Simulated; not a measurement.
# Geometry relaxation, with input and output: C₂H₆AlClO (part 1 of 2)

The run: geometry relaxation of C₂H₆AlClO. Method and program: RKS PBE0-D4/def2-TZVP.

The geometry is a transition state displaced along its imaginary mode. The reaction was set up to form C2–H5 and Al1–C4 and to break Al1–C2 and C4–H5 (atoms counted from 1 in the order of the input); sticks are drawn by distance alone. Figures and captions count atoms from 1; the log counts them from 0 in places.

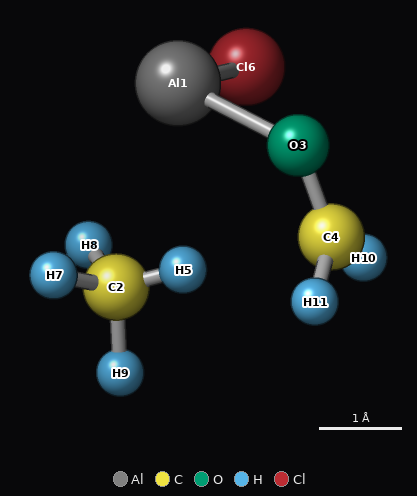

Fig. 1: The input geometry (ball-and-stick view, seen at a tilt; atoms are numbered from 1 in the order of the input). Sticks mark near contacts. Bond lengths as drawn: Al–Cl 2.21 Å, Al–O 1.98 Å, C–H 0.90 to 1.12 Å and C–O 1.23 Å.

### The input
```yaml
crystal:
  periodic: [false, false, false]
  atoms:
    - {symbol: Al, position_ang: [-0.533587, 1.357427, 1.160243]}
    - {symbol: C, position_ang: [1.231865, -0.446067, 0.363948]}
    - {symbol: O, position_ang: [-1.180189, 1.289721, -0.714854]}
    - {symbol: C, position_ang: [-1.053621, 0.251293, -1.358883]}
    - {symbol: H, position_ang: [0.498138, -0.253585, -0.121165]}
    - {symbol: Cl, position_ang: [-1.823891, -0.081446, 2.226218]}
    - {symbol: H, position_ang: [1.997928, 0.329601, 0.312444]}
    - {symbol: H, position_ang: [1.060715, -0.656915, 1.429966]}
    - {symbol: H, position_ang: [1.623470, -1.381586, -0.049188]}
    - {symbol: H, position_ang: [-1.496993, -0.677795, -1.039957]}
    - {symbol: H, position_ang: [-0.323735, 0.269452, -2.208670]}
basis:
  gaussian: {orbitals: def2-TZVP}
hamiltonian: {xc: pbe0, dispersion: d4}
relax: {f_tol: 0.005, max_steps: 200}
```

Run on 8 threads of Intel Xeon, 31 GiB of memory available, shared host.

Launched with:
```bash
dft run in.yaml --threads 8 --pin off --events-out ev --progress --plain --max-ram 19148MiB
```

### The program's output
```
Functional definition: PBE0
  name "PBE0"
  cite "Adamo & Barone, J. Chem. Phys. 110, 6158 (1999) doi:10.1063/1.478522"
  cite "Perdew, Burke & Ernzerhof, Phys. Rev. Lett. 77, 3865 (1996) doi:10.1103/PhysRevLett.77.3865"
  parent pbe
  parameter a = 0.25
  parameter kappa = 0.804
  parameter beta = 0.06672455060314922
  exchange = (1 - a)*pbe_x(kappa = kappa, mu = beta*pi^2/3) + a*exact_x
  correlation = pbe_c(beta = beta)
1322 factors; their error is unknown
mean field evaluation 1: about -23306.5378 eV, gradient 8.6e1 eV
mean field evaluation 2: about -23100.7003 eV, gradient 2.4e2 eV
mean field evaluation 4: about -23325.2429 eV, gradient 3.8e1 eV
mean field evaluation 8: about -23327.7018 eV, gradient 2.3e-1 eV
mean field evaluation 16: about -23327.7468 eV, gradient 4.1e-3 eV
mean field -23327.74675955 eV, -857.2788812988 hartree, gradient 5.2e-5 eV, S^2 0.000000; 0 other end points of the search recorded, 0 dependent functions left out
the calculation of the forces begins
reference -23327.74679176 eV, -857.2788824825 hartree; 28, 28 occupied and 175, 175 virtual orbitals, 1322 factors
relax step   1: F+E_penalty+E_count = -23327.97194595 eV  Δ(F+E_penalty+E_count) = +0.000e0 eV  max|allowed force component| = 9.984e0 eV/Å  Δτ_max = 0.0000 Å  (31 SCF iters, accepted)
these checks for a lower state are left out or cut short: starts, cluster_reference, orbital_swaps, neighbouring_geometries, increment
1322 factors; their error is unknown
mean field -23328.84903904 eV, -857.3193893230 hartree, gradient 7.0e-5 eV, S^2 0.000000; 0 other end points of the search recorded, 0 dependent functions left out
[... from here on the field's lines of each further geometry are left out, up to the last ...]
relax step   2: F+E_penalty+E_count = -23329.06906382 eV  Δ(F+E_penalty+E_count) = -1.097e0 eV  max|allowed force component| = 2.218e0 eV/Å  Δτ_max = 0.1973 Å  (34 SCF iters, accepted)
relax step   3: F+E_penalty+E_count = -23329.23232836 eV  Δ(F+E_penalty+E_count) = -1.633e-1 eV  max|allowed force component| = 1.500e0 eV/Å  Δτ_max = 0.1763 Å  (33 SCF iters, accepted)
relax step   4: F+E_penalty+E_count = -23329.34982313 eV  Δ(F+E_penalty+E_count) = -1.175e-1 eV  max|allowed force component| = 7.032e-1 eV/Å  Δτ_max = 0.1952 Å  (33 SCF iters, accepted)
relax step   5: F+E_penalty+E_count = -23329.42373332 eV  Δ(F+E_penalty+E_count) = -7.391e-2 eV  max|allowed force component| = 8.311e-1 eV/Å  Δτ_max = 0.1866 Å  (33 SCF iters, accepted)
relax step   6: F+E_penalty+E_count = -23329.47183074 eV  Δ(F+E_penalty+E_count) = -4.810e-2 eV  max|allowed force component| = 1.152e0 eV/Å  Δτ_max = 0.1950 Å  (40 SCF iters, accepted)
relax step   7: F+E_penalty+E_count = -23329.51326719 eV  Δ(F+E_penalty+E_count) = -4.144e-2 eV  max|allowed force component| = 1.162e0 eV/Å  Δτ_max = 0.1059 Å  (34 SCF iters, accepted)
relax step   8: F+E_penalty+E_count = -23329.57174223 eV  Δ(F+E_penalty+E_count) = -5.848e-2 eV  max|allowed force component| = 2.253e-1 eV/Å  Δτ_max = 0.2000 Å  (39 SCF iters, accepted)
relax step   9: F+E_penalty+E_count = -23329.58110126 eV  Δ(F+E_penalty+E_count) = -9.359e-3 eV  max|allowed force component| = 3.096e-1 eV/Å  Δτ_max = 0.1601 Å  (38 SCF iters, accepted)
relax step  10: F+E_penalty+E_count = -23329.59005680 eV  Δ(F+E_penalty+E_count) = -8.956e-3 eV  max|allowed force component| = 3.088e-1 eV/Å  Δτ_max = 0.0924 Å  (33 SCF iters, accepted)
relax step  11: F+E_penalty+E_count = -23329.59778565 eV  Δ(F+E_penalty+E_count) = -7.729e-3 eV  max|allowed force component| = 1.326e-1 eV/Å  Δτ_max = 0.0695 Å  (33 SCF iters, accepted)
relax step  12: F+E_penalty+E_count = -23329.60216372 eV  Δ(F+E_penalty+E_count) = -4.378e-3 eV  max|allowed force component| = 1.674e-1 eV/Å  Δτ_max = 0.1206 Å  (32 SCF iters, accepted)
relax step  13: F+E_penalty+E_count = -23329.57438996 eV  Δ(F+E_penalty+E_count) = +2.777e-2 eV  max|allowed force component| = 9.296e-1 eV/Å  Δτ_max = 0.1300 Å  (33 SCF iters, rejected (line search))
relax step  14: F+E_penalty+E_count = -23329.60656716 eV  Δ(F+E_penalty+E_count) = -4.403e-3 eV  max|allowed force component| = 5.238e-2 eV/Å  Δτ_max = 0.0650 Å  (34 SCF iters, accepted)
relax step  15: F+E_penalty+E_count = -23329.60926986 eV  Δ(F+E_penalty+E_count) = -2.703e-3 eV  max|allowed force component| = 2.719e-2 eV/Å  Δτ_max = 0.0709 Å  (33 SCF iters, accepted)
relax step  16: F+E_penalty+E_count = -23329.60955231 eV  Δ(F+E_penalty+E_count) = -2.824e-4 eV  max|allowed force component| = 2.771e-1 eV/Å  Δτ_max = 0.1452 Å  (33 SCF iters, accepted)
relax step  17: F+E_penalty+E_count = -23329.61375647 eV  Δ(F+E_penalty+E_count) = -4.204e-3 eV  max|allowed force component| = 7.627e-2 eV/Å  Δτ_max = 0.0212 Å  (34 SCF iters, accepted)
relax step  18: F+E_penalty+E_count = -23329.61392287 eV  Δ(F+E_penalty+E_count) = -1.664e-4 eV  max|allowed force component| = 7.400e-2 eV/Å  Δτ_max = 0.0047 Å  (35 SCF iters, accepted)
relax step  19: F+E_penalty+E_count = -23329.60884400 eV  Δ(F+E_penalty+E_count) = +5.079e-3 eV  max|allowed force component| = 4.684e-1 eV/Å  Δτ_max = 0.0908 Å  (33 SCF iters, rejected (line search))
relax step  20: F+E_penalty+E_count = -23329.61448044 eV  Δ(F+E_penalty+E_count) = -5.576e-4 eV  max|allowed force component| = 2.491e-1 eV/Å  Δτ_max = 0.0449 Å  (33 SCF iters, accepted)
relax step  21: F+E_penalty+E_count = -23329.61584850 eV  Δ(F+E_penalty+E_count) = -1.368e-3 eV  max|allowed force component| = 1.174e-1 eV/Å  Δτ_max = 0.0977 Å  (33 SCF iters, accepted)
relax step  22: F+E_penalty+E_count = -23329.61656533 eV  Δ(F+E_penalty+E_count) = -7.168e-4 eV  max|allowed force component| = 6.203e-2 eV/Å  Δτ_max = 0.0362 Å  (33 SCF iters, accepted)
relax step  23: F+E_penalty+E_count = -23329.61692937 eV  Δ(F+E_penalty+E_count) = -3.640e-4 eV  max|allowed force component| = 8.294e-3 eV/Å  Δτ_max = 0.0212 Å  (35 SCF iters, accepted)
relax step  24: F+E_penalty+E_count = -23329.61701407 eV  Δ(F+E_penalty+E_count) = -8.469e-5 eV  max|allowed force component| = 1.120e-2 eV/Å  Δτ_max = 0.0152 Å  (34 SCF iters, accepted)
relax step  25: F+E_penalty+E_count = -23329.61665296 eV  Δ(F+E_penalty+E_count) = +3.611e-4 eV  max|allowed force component| = 9.777e-2 eV/Å  Δτ_max = 0.0499 Å  (33 SCF iters, rejected (line search))
relax step  26: F+E_penalty+E_count = -23329.61676851 eV  Δ(F+E_penalty+E_count) = +2.456e-4 eV  max|allowed force component| = 1.002e-1 eV/Å  Δτ_max = 0.0243 Å  (34 SCF iters, rejected (line search))
relax step  27: F+E_penalty+E_count = -23329.61707735 eV  Δ(F+E_penalty+E_count) = -6.329e-5 eV  max|allowed force component| = 5.258e-3 eV/Å  Δτ_max = 0.0119 Å  (33 SCF iters, accepted)
relax step  28: F+E_penalty+E_count = -23329.61710815 eV  Δ(F+E_penalty+E_count) = -3.079e-5 eV  max|allowed force component| = 9.531e-3 eV/Å  Δτ_max = 0.0201 Å  (34 SCF iters, accepted)
relax step  29: F+E_penalty+E_count = -23329.61709989 eV  Δ(F+E_penalty+E_count) = +8.252e-6 eV  max|allowed force component| = 5.681e-3 eV/Å  Δτ_max = 0.0070 Å  (34 SCF iters, rejected (line search))
the calculation of the forces begins
reference -23329.40239564 eV, -857.3397248028 hartree; 28, 28 occupied and 175, 175 virtual orbitals, 1322 factors
relax step  30: F+E_penalty+E_count = -23329.61711492 eV  Δ(F+E_penalty+E_count) = -6.771e-6 eV  max|allowed force component| = 2.543e-3 eV/Å  Δτ_max = 0.0028 Å  (34 SCF iters, accepted)
```

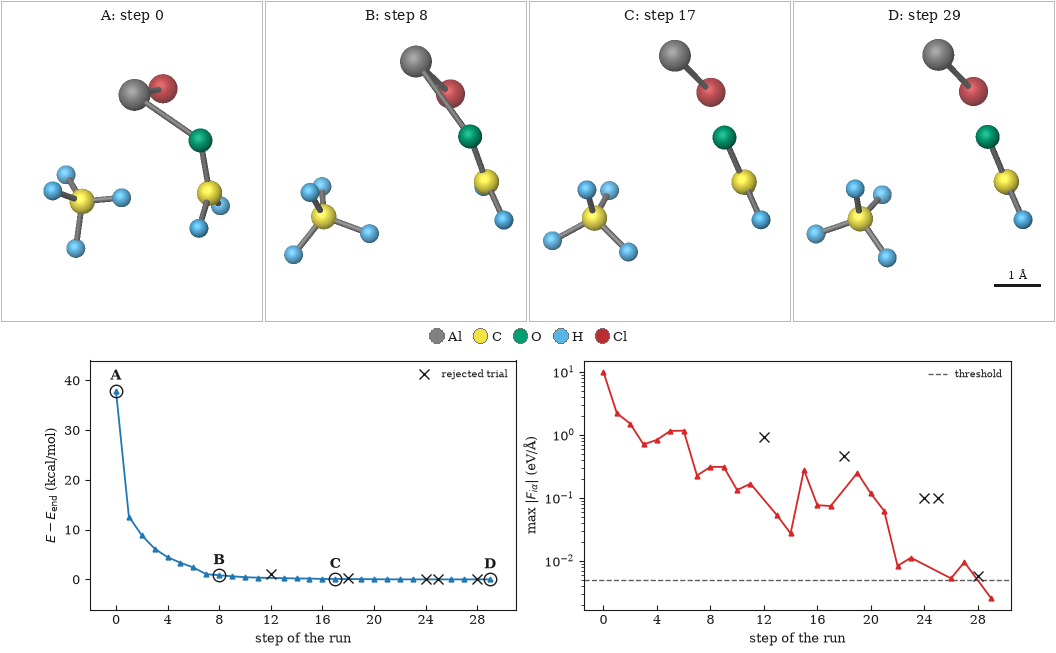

Fig. 2: Frames of the relaxation (ball-and-stick view, seen at a tilt) above the curves, on which the letters mark them (the first geometry is step 0 here and step 1 in the log).

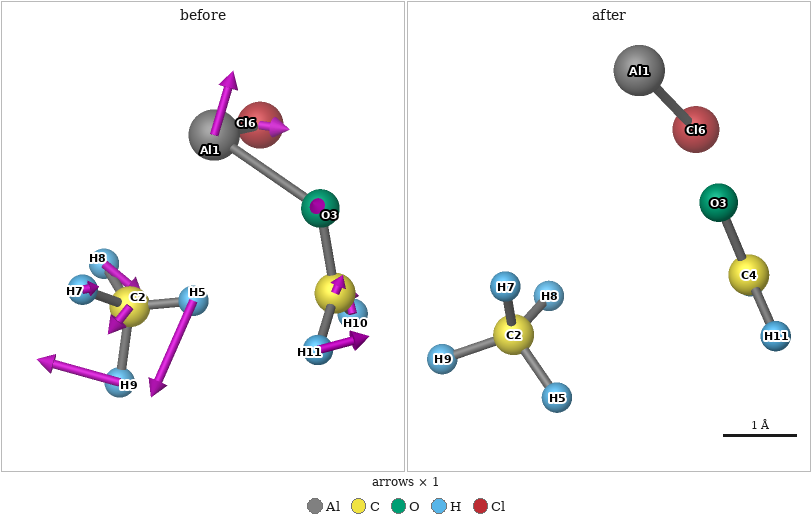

Fig. 3: Before (left) and after (right) the relaxation, at one scale (ball-and-stick view, seen at a tilt). The pink arrows give the displacements, at true length. The largest move after the best rigid fit is that of H5, 1.46 Å. Largest moves by element: H 1.46 Å, Al 0.93 Å, C 0.50 Å, Cl 0.46 Å, O 0.26 Å. Among the contacts that change: Al1–O3 1.985 → 2.406 Å, C2–H5 0.900 → 1.091 Å, C4–H10 1.078 → 1.101 Å, O3–C4 1.228 → 1.206 Å. Among the angles that change: H5–C2–H8 115.9° → 110.0°, H8–C2–H9 104.9° → 109.3°, H5–C2–H7 113.2° → 109.6°. The energy falls by 37.9 kcal/mol in 29 geometry steps. Largest force component: 10 eV/Å at the start, 0.0025 eV/Å at the end. The line search rejected the trial steps at points 12, 18, 24, 25, 28 (counted from 0) and went back. (Atoms are counted from 1 in the order of the input.)

```
1322 factors; their error is unknown
mean field -23329.40236145 eV, -857.3397235464 hartree, gradient 6.9e-6 eV, S^2 0.000000; 1 other end points of the search recorded, 0 dependent functions left out
the calculation of the forces begins
reference -23329.40239564 eV, -857.3397248028 hartree; 28, 28 occupied and 175, 175 virtual orbitals, 1322 factors
Total energy: -23329.61714911 eV, -857.3476168472 hartree
Atom 0 at    -1.037321     2.012530     1.566848 Å, force    -0.000029    -0.000009     0.000782 eV/Å
Atom 1 at     1.607770    -0.770401     0.309006 Å, force     0.002543    -0.000454     0.001507 eV/Å
Atom 2 at    -1.022073     1.506692    -0.784877 Å, force    -0.000631    -0.001879    -0.000198 eV/Å
Atom 3 at    -1.236572     0.417036    -1.256290 Å, force     0.001103     0.001919     0.001484 eV/Å
Atom 4 at     1.465149    -1.189396    -0.688091 Å, force    -0.000344     0.000232    -0.000753 eV/Å
Atom 5 at    -2.086049     0.097345     1.891488 Å, force     0.000235     0.000551    -0.000168 eV/Å
Atom 6 at     1.772640     0.304803     0.232995 Å, force    -0.000815    -0.000437    -0.000271 eV/Å
Atom 7 at     0.729662    -0.966642     0.924368 Å, force    -0.001044     0.000476     0.000119 eV/Å
Atom 8 at     2.479619    -1.235474     0.767634 Å, force    -0.000216     0.000268    -0.000397 eV/Å
Atom 9 at    -1.591363    -0.416030    -0.629969 Å, force    -0.000132     0.000263    -0.001436 eV/Å
Atom 10 at    -1.081362     0.239637    -2.333010 Å, force    -0.000671    -0.000931    -0.000668 eV/Å
Dipole moment:     0.120450    -0.238375    -0.725830 e Å
```

### Trajectory as extended XYZ (Å, eV, eV/Å), 30 frames, from step=1 to step=30
```
11
Properties=species:S:1:pos:R:3:forces:R:3 step=1 energy=-23327.97195
Al   -0.5336    1.3574    1.1602   -0.3711   0.7280   0.8510
C     1.2319   -0.4461    0.3639    9.9837  -3.0403   6.4960
O    -1.1802    1.2897   -0.7149   -0.4768   0.5569   0.3148
C    -1.0536    0.2513   -1.3589    1.1324   0.1668  -1.2535
H     0.4981   -0.2536   -0.1212   -9.1435   2.4170  -5.8893
Cl   -1.8239   -0.0814    2.2262    0.0675   0.0230  -0.2925
H     1.9979    0.3296    0.3124   -0.0677  -0.1355  -0.1856
H     1.0607   -0.6569    1.4300   -0.1724   0.0700  -0.3676
H     1.6235   -1.3816   -0.0492    0.1636   0.0293  -0.0427
H    -1.4970   -0.6778   -1.0400   -0.3621  -0.5306   0.1015
H    -0.3237    0.2695   -2.2087   -0.7534  -0.2846   0.2677
11
Properties=species:S:1:pos:R:3:forces:R:3 step=2 energy=-23329.06906
Al   -0.6487    1.5026    1.1972   -0.2014   0.3113   0.5725
C     1.3615   -0.5136    0.4143    2.2182  -0.8841   1.2569
O    -1.2616    1.3113   -0.7083    0.2801  -0.6541  -0.2331
C    -1.0557    0.2606   -1.3370   -0.5118   0.9346  -1.2884
H     0.5112   -0.2974   -0.1457   -1.6061   0.4330  -0.8994
Cl   -1.8972   -0.0428    2.1528    0.0543   0.0484  -0.1945
H     2.1052    0.2784    0.3493   -0.0467   0.0188  -0.1194
H     1.1600   -0.7141    1.4689   -0.2151   0.0798  -0.1563
H     1.7732   -1.4349   -0.0087    0.0528   0.0558  -0.0402
H    -1.5604   -0.6747   -1.0788    0.2331  -0.1214   0.3156
H    -0.4875    0.3247   -2.3038   -0.2575  -0.2222   0.7864
11
Properties=species:S:1:pos:R:3:forces:R:3 step=3 energy=-23329.23233
Al   -0.6873    1.5611    1.1907   -0.1067   0.2872   0.5584
C     1.4121   -0.5697    0.4372    1.5003  -0.4319   0.6775
O    -1.2957    1.3678   -0.7266    0.2647  -0.7186  -0.3975
C    -1.1194    0.3186   -1.3606   -0.3354   0.7480  -0.7302
H     0.5422   -0.4702   -0.1616   -0.9918   0.1918  -0.4580
Cl   -1.9039   -0.0426    2.0842    0.0130   0.0226  -0.1708
H     2.0671    0.3013    0.3466   -0.1085  -0.1427  -0.0950
H     1.1870   -0.7340    1.4931   -0.1781   0.0319  -0.1750
H     1.9256   -1.4637    0.0607    0.0377   0.1789   0.0592
H    -1.5469   -0.6336   -1.0267    0.1527  -0.0244   0.1715
H    -0.5807    0.3651   -2.3369   -0.2480  -0.1427   0.5598
11
Properties=species:S:1:pos:R:3:forces:R:3 step=4 energy=-23329.34982
Al   -0.7275    1.6413    1.2130   -0.0844   0.1539   0.4560
C     1.4713   -0.6288    0.4559    0.6162  -0.1448  -0.3073
O    -1.3034    1.4280   -0.7390    0.0726  -0.6753  -0.7032
C    -1.1954    0.3784   -1.3798    0.0757   0.2883   0.3305
H     0.5705   -0.6628   -0.1756    0.2127   0.1158   0.3128
Cl   -1.9368   -0.0451    1.9651    0.0126   0.0331  -0.1159
H     2.0211    0.3275    0.3301   -0.3285  -0.6143  -0.0472
H     1.2191   -0.7567    1.5110   -0.0969  -0.0260  -0.1769
H     2.1008   -1.4841    0.1292   -0.2242   0.5570   0.2173
H    -1.5348   -0.5854   -0.9476    0.0605   0.3420  -0.1785
H    -0.6848    0.3879   -2.3621   -0.3165  -0.0300   0.2125
11
Properties=species:S:1:pos:R:3:forces:R:3 step=5 energy=-23329.42373
Al   -0.8618    1.7512    1.2285   -0.0732   0.0483   0.4013
C     1.6068   -0.6963    0.4840    0.3255  -0.0473  -0.4451
O    -1.3648    1.4808   -0.7657    0.3249  -0.8311  -0.7616
C    -1.2613    0.4146   -1.3739   -0.5582   0.4341   0.1666
H     0.7069   -0.7325   -0.1599    0.3809   0.1066   0.3663
Cl   -2.0681    0.0004    1.8425    0.0403   0.0303  -0.0484
H     2.1339    0.2756    0.3742   -0.3340  -0.6341  -0.0206
H     1.3233   -0.8348    1.5296   -0.0369  -0.0173  -0.1456
H     2.2648   -1.5320    0.1622   -0.2951   0.5618   0.2368
H    -1.6151   -0.5338   -0.9122    0.3160   0.3669  -0.1178
H    -0.8644    0.4069   -2.4092   -0.0902  -0.0182   0.3681
11
Properties=species:S:1:pos:R:3:forces:R:3 step=6 energy=-23329.47183
Al   -1.0086    1.8619    1.2504   -0.1110  -0.1043   0.2531
C     1.7461   -0.7586    0.5094   -0.0786  -0.0392  -0.1554
O    -1.4236    1.5479   -0.8174   -0.0901  -1.1521  -0.9707
C    -1.4126    0.4550   -1.3878    0.7857   0.7225   0.3177
H     0.8657   -0.7339   -0.1457    0.1723   0.0146   0.1500
Cl   -2.1985    0.0360    1.7020    0.0690   0.0766   0.0663
H     2.2819    0.1920    0.4462   -0.0832  -0.0957   0.0256
H     1.4220   -0.9407    1.5361    0.0348   0.0306  -0.1004
H     2.3999   -1.5692    0.1756   -0.0561   0.0910   0.0741
H    -1.6512   -0.4766   -0.8310   -0.1101   0.3897  -0.2475
H    -1.0211    0.3865   -2.4376   -0.5328   0.0664   0.5870
11
Properties=species:S:1:pos:R:3:forces:R:3 step=7 energy=-23329.51327
Al   -1.0380    1.8761    1.2714   -0.0614  -0.0539   0.2744
C     1.7620   -0.7709    0.5150    0.0716  -0.0215  -0.0213
O    -1.3957    1.5613   -0.8459    0.0305  -1.1617  -0.7912
C    -1.3954    0.4630   -1.3976    0.1146   0.7320   0.0372
H     0.9051   -0.7616   -0.1621    0.0393   0.0081   0.0310
Cl   -2.2016    0.0330    1.7251    0.0764   0.0952  -0.0362
H     2.2805    0.1913    0.4683   -0.0873  -0.1278   0.0186
H     1.4081   -0.9549    1.5323    0.0561   0.0220  -0.1162
H     2.4434   -1.5696    0.2048   -0.0936   0.1221   0.0829
H    -1.6521   -0.4564   -0.8269    0.1037   0.3514  -0.2269
H    -1.1161    0.3889   -2.4843   -0.2500   0.0339   0.7477
11
Properties=species:S:1:pos:R:3:forces:R:3 step=8 energy=-23329.57174
Al   -1.0232    1.9192    1.4661   -0.0790  -0.0578  -0.0644
C     1.7490   -0.7782    0.4907    0.1032  -0.1384   0.0449
O    -1.3611    1.5466   -0.9013    0.1374  -0.0226  -0.0460
C    -1.3842    0.4582   -1.4226   -0.0089   0.0731  -0.1574
H     0.9800   -0.8793   -0.2758   -0.0222   0.0303   0.0349
Cl   -2.1891    0.0767    1.7624    0.0193  -0.0138   0.0515
H     2.1814    0.2227    0.4548   -0.0031  -0.0416  -0.0382
H     1.3090   -0.9462    1.4769    0.0227  -0.0198  -0.1309
H     2.5264   -1.5267    0.2979   -0.1158   0.1743   0.0873
H    -1.6473   -0.4456   -0.8483    0.0434   0.0255  -0.0072
H    -1.1408    0.3527   -2.5006   -0.0970  -0.0092   0.2253
```

Timing: the PBE0-D4/def2-TZVP run behind this (11 atoms in its input) took 33 s (wall time) on 8 threads of Intel Xeon 6975P-C. The machine was shared, and the program was a development build.
